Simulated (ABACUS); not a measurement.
**Run report: GaAs, band-structure run (part 1 of 2)**

The run: band-structure run of GaAs (F-43m, 2 atoms in the cell). Method and program: Kohn-Sham DFT of a periodic cell, AM05, PseudoDojo NC SR 0.4 PBEsol stringent, no spin polarisation (ABACUS 3.10.1).

The structure derives from an entry of the Crystallography Open Database. It belongs to a series of runs on one base structure; here: bands on the converged density.

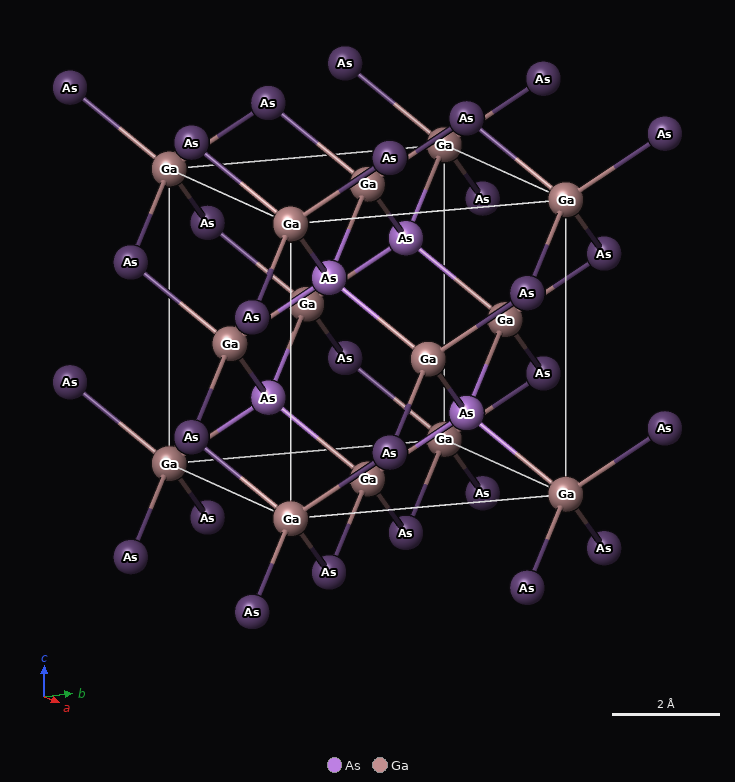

Figure 1. The structure (ball-and-stick view of the cell 4 times as large as that of the calculation, set on its symmetry axes, seen slightly off an axis; neighbours outside the cell are drawn fainter).

## Input file
```
INPUT_PARAMETERS
suffix              GaAs
calculation         nscf
basis_type          pw
pseudo_dir          ./
symmetry            -1
dft_functional      GGA_X_AM05+GGA_C_AM05
ecutwfc             114.0
pseudo_rcut         10
nspin               1
nbands              33
ks_solver           dav
smearing_method     fd
smearing_sigma      0.00367493
scf_thr             1e-08
scf_nmax            100
mixing_type         broyden
mixing_beta         0.7
init_chg            file
pw_diag_thr         1e-07
out_band            1
kpar                4
```

## File STRU
```
ATOMIC_SPECIES
As 74.9216 As.upf
Ga 69.7230 Ga.upf

LATTICE_CONSTANT
7.5546896700

LATTICE_VECTORS
0.0000000000 0.7071067812 0.7071067812
0.7071067812 0.0000000000 0.7071067812
0.7071067812 0.7071067812 0.0000000000

ATOMIC_POSITIONS
Cartesian

As
0.0
1
1.0606601718 1.0606601718 1.0606601718 1 1 1

Ga
0.0
1
0.0000000000 0.0000000000 0.0000000000 1 1 1
```

## File KPT
```
K_POINTS
12
Line
0.00000000 0.00000000 0.00000000 10 // G
0.50000000 0.00000000 0.50000000 10 // X
0.50000000 0.25000000 0.75000000 10 // W
0.37500000 0.37500000 0.75000000 10 // K
0.00000000 0.00000000 0.00000000 10 // G
0.50000000 0.50000000 0.50000000 10 // L
0.62500000 0.25000000 0.62500000 10 // U
0.50000000 0.25000000 0.75000000 10 // W
0.50000000 0.50000000 0.50000000 10 // L
0.37500000 0.37500000 0.75000000 1 // K
0.62500000 0.25000000 0.62500000 10 // U
0.50000000 0.00000000 0.50000000 1 // X
```

Machine: 4 threads of Intel Xeon (Sapphire Rapids), 16 GiB of memory available, shared host.

Launched with:
```bash
OMP_NUM_THREADS=1 mpirun -np 4 abacus > log
```

## Output
```
ABACUS v3.10.1

               Atomic-orbital Based Ab-initio Computation at UStc

 ------------------------------------------------------------------------------------

 READING GENERAL INFORMATION
                           global_out_dir = OUT.GaAs/
                           global_in_card = INPUT
                               pseudo_dir = ./
                              orbital_dir =
                                    DSIZE = 4
                                    GSIZE = 1

 READING UNITCELL INFORMATION
                                    ntype = 2
                  lattice constant (Bohr) = 7.55469
              lattice constant (Angstrom) = 3.99777

 READING ATOM TYPE 1
                               atom label = As
                      L=0, number of zeta = 1
                      L=1, number of zeta = 1
                      L=2, number of zeta = 1
             number of atom for this type = 1

 READING ATOM TYPE 2
                               atom label = Ga
                      L=0, number of zeta = 1
                      L=1, number of zeta = 1
                      L=2, number of zeta = 1
             number of atom for this type = 1

                        TOTAL ATOM NUMBER = 2
CARTESIAN COORDINATES ( UNIT =       7.554689670000 Bohr ).
    atom                   x                   y                   z     mag                  vx                  vy                  vz
tauc_As1            1.0606601718        1.0606601718        1.0606601718  0.0000        0.0000000000        0.0000000000        0.0000000000
tauc_Ga1            0.0000000000        0.0000000000        0.0000000000  0.0000        0.0000000000        0.0000000000        0.0000000000

                          Volume (Bohr^3) = 304.884
                             Volume (A^3) = 45.1791

 Lattice vectors: (Cartesian coordinate: in unit of a_0)
                   +0           +0.707107           +0.707107
            +0.707107                  +0           +0.707107
            +0.707107           +0.707107                  +0
 Reciprocal vectors: (Cartesian coordinate: in unit of 2 pi/a_0)
            -0.707107           +0.707107           +0.707107
            +0.707107           -0.707107           +0.707107
            +0.707107           +0.707107           -0.707107
 The esolver type has been set to : ksdft_pw

                PAO radial cut off (Bohr) = 10

 Read in pseudopotential file is As.upf
                     pseudopotential type = NC
          exchange-correlation functional = PBESOL
                 nonlocal core correction = 1
                        valence electrons = 23
                                     lmax = 2
                           number of zeta = 5
                     number of projectors = 6
                           L of projector = 0
                           L of projector = 0
                           L of projector = 1
                           L of projector = 1
                           L of projector = 2
                           L of projector = 2
 XC functional updated to : GGA_X_AM05+GGA_C_AM05
          exchange-correlation functional = GGA_X_AM05+GGA_C_AM05
                PAO radial cut off (Bohr) = 10

 Read in pseudopotential file is Ga.upf
                     pseudopotential type = NC
          exchange-correlation functional = PBESOL
                 nonlocal core correction = 1
                        valence electrons = 21
                                     lmax = 2
                           number of zeta = 5
                     number of projectors = 6
                           L of projector = 0
                           L of projector = 0
                           L of projector = 1
                           L of projector = 1
                           L of projector = 2
                           L of projector = 2
 XC functional updated to : GGA_X_AM05+GGA_C_AM05
          exchange-correlation functional = GGA_X_AM05+GGA_C_AM05
     initial pseudo atomic orbital number = 26

 SETUP THE ELECTRONS NUMBER
            electron number of element As = 23
      total electron number of element As = 23
            electron number of element Ga = 21
      total electron number of element Ga = 21
            AUTOSET number of electrons:  = 44
                           occupied bands = 22
                                   NBANDS = 33
                                   NLOCAL = 18

%%%%%%%%%%%%%%%%%%%%%%%%%%%%%%%%%%%%%%%%%%%%%%%%%%%%%%%%%%%%%%%%%%%%%%%%%%%%%%%%%%%%%%%%%%%%%%%%%%%%%%%%%%
 Warning: the number of valence electrons in pseudopotential > 5 for As: [Ar] 3d10 4s2 4p3
 Warning: the number of valence electrons in pseudopotential > 3 for Ga: [Ar] 3d10 4s2 4p1
 Pseudopotentials with additional electrons can yield (more) accurate outcomes, but may be less efficient.
 If you're confident that your chosen pseudopotential is appropriate, you can safely ignore this warning.
%%%%%%%%%%%%%%%%%%%%%%%%%%%%%%%%%%%%%%%%%%%%%%%%%%%%%%%%%%%%%%%%%%%%%%%%%%%%%%%%%%%%%%%%%%%%%%%%%%%%%%%%%%

 SETUP THE PLANE WAVE BASIS
 energy cutoff for charge/potential (unit:Ry) = 456
            fft grid for charge/potential = [ 54, 54, 54 ]
                        fft grid division = [ 1, 1, 1 ]
        big fft grid for charge/potential = [ 54, 54, 54 ]
                                     nbxx = 157464
                                     nrxx = 157464

 SETUP PLANE WAVES FOR CHARGE/POTENTIAL
                    number of plane waves = 50237
                         number of sticks = 1789

 PARALLEL PW FOR CHARGE/POTENTIAL
     PROC   COLUMNS(POT)             PW
        1           1789          50237
 --------------- sum -------------------
        1           1789          50237
                            number of |g| = 442
                                  max |g| = 658
                                  min |g| = 0

----------- Double Check Mixing Parameters Begin ------------
mixing_type: broyden
mixing_beta: 0.7
mixing_gg0: 1
mixing_gg0_min: 0.1
mixing_ndim: 8
----------- Double Check Mixing Parameters End ------------

 SETUP K-POINTS
                                    nspin = 1
                                   nkstot = 102
K-POINTS DIRECT COORDINATES
 KPOINTS    DIRECT_X    DIRECT_Y    DIRECT_Z  WEIGHT
       1  0.00000000  0.00000000  0.00000000  1.0000
       2  0.05000000  0.00000000  0.05000000  1.0000
       3  0.10000000  0.00000000  0.10000000  1.0000
       4  0.15000000  0.00000000  0.15000000  1.0000
       5  0.20000000  0.00000000  0.20000000  1.0000
       6  0.25000000  0.00000000  0.25000000  1.0000
       7  0.30000000  0.00000000  0.30000000  1.0000
       8  0.35000000  0.00000000  0.35000000  1.0000
       9  0.40000000  0.00000000  0.40000000  1.0000
      10  0.45000000  0.00000000  0.45000000  1.0000
      11  0.50000000  0.00000000  0.50000000  1.0000
      12  0.50000000  0.02500000  0.52500000  1.0000
      13  0.50000000  0.05000000  0.55000000  1.0000
      14  0.50000000  0.07500000  0.57500000  1.0000
      15  0.50000000  0.10000000  0.60000000  1.0000
      16  0.50000000  0.12500000  0.62500000  1.0000
      17  0.50000000  0.15000000  0.65000000  1.0000
      18  0.50000000  0.17500000  0.67500000  1.0000
      19  0.50000000  0.20000000  0.70000000  1.0000
      20  0.50000000  0.22500000  0.72500000  1.0000
      21  0.50000000  0.25000000  0.75000000  1.0000
      22  0.48750000  0.26250000  0.75000000  1.0000
      23  0.47500000  0.27500000  0.75000000  1.0000
      24  0.46250000  0.28750000  0.75000000  1.0000
      25  0.45000000  0.30000000  0.75000000  1.0000
      26  0.43750000  0.31250000  0.75000000  1.0000
      27  0.42500000  0.32500000  0.75000000  1.0000
      28  0.41250000  0.33750000  0.75000000  1.0000
      29  0.40000000  0.35000000  0.75000000  1.0000
      30  0.38750000  0.36250000  0.75000000  1.0000
[... 72 further k points ...]

           k-point number in this process = 26
       minimum distributed K point number = 25

[... K-POINTS CARTESIAN COORDINATES: 26 rows ...]

[... K-POINTS DIRECT COORDINATES: 26 rows ...]

 SETUP PLANE WAVES FOR WAVE FUNCTIONS
     energy cutoff for wavefunc (unit:Ry) = 114
              fft grid for wave functions = [ 54, 54, 54 ]
                    number of plane waves = 7583
                         number of sticks = 511

 PARALLEL PW FOR WAVE FUNCTIONS
     PROC   COLUMNS(POT)             PW
        1            511           7583
 --------------- sum -------------------
        1            511           7583

 SETUP NONLOCAL PSEUDOPOTENTIALS IN PLANE WAVE BASIS
 As non-local projectors:
 projector 1 L=0
 projector 2 L=0
 projector 3 L=1
 projector 4 L=1
 projector 5 L=2
 projector 6 L=2
 Ga non-local projectors:
 projector 1 L=0
 projector 2 L=0
 projector 3 L=1
 projector 4 L=1
 projector 5 L=2
 projector 6 L=2
      TOTAL NUMBER OF NONLOCAL PROJECTORS = 36

 Init Non-Local PseudoPotential table :
 Init Non-Local-Pseudopotential done.

                                     npwx = 6314

 Make real space PAO into reciprocal space.
       max mesh points in Pseudopotential = 1001
     dq(describe PAO in reciprocal space) = 0.01
                                    max q = 1286

 number of pseudo atomic orbitals for As is 5
WARNING: norm of atomic wavefunction # 5 of atomic type As is 0.999963, renormalized

 number of pseudo atomic orbitals for Ga is 5
WARNING: norm of atomic wavefunction # 4 of atomic type Ga is 0.999997, renormalized
WARNING: norm of atomic wavefunction # 5 of atomic type Ga is 0.998782, renormalized

 -------------------------------------------
 NONSELF-CONSISTENT
 -------------------------------------------
                                 init_chg = file
 try to read charge from file
 Read in the charge density: OUT.GaAs//GaAs-CHARGE-DENSITY.restart

 PW ALGORITHM --------------- ION=   1  ELEC=   1--------------------------------

 k(1/102) Iter steps (avg)=8 threshold=1e-07

 k(2/102) Iter steps (avg)=9 threshold=1e-07
 k(3/102) Iter steps (avg)=9 threshold=1e-07
 k(4/102) Iter steps (avg)=10 threshold=1e-07
 k(5/102) Iter steps (avg)=16 threshold=1e-07
 k(6/102) Iter steps (avg)=11 threshold=1e-07

 k(7/102) Iter steps (avg)=10 threshold=1e-07
 k(8/102) Iter steps (avg)=12 threshold=1e-07

 k(9/102) Iter steps (avg)=13 threshold=1e-07

 k(10/102) Iter steps (avg)=18 threshold=1e-07
```

The ABACUS run behind this: 2 atoms in its input, one SCF iteration.
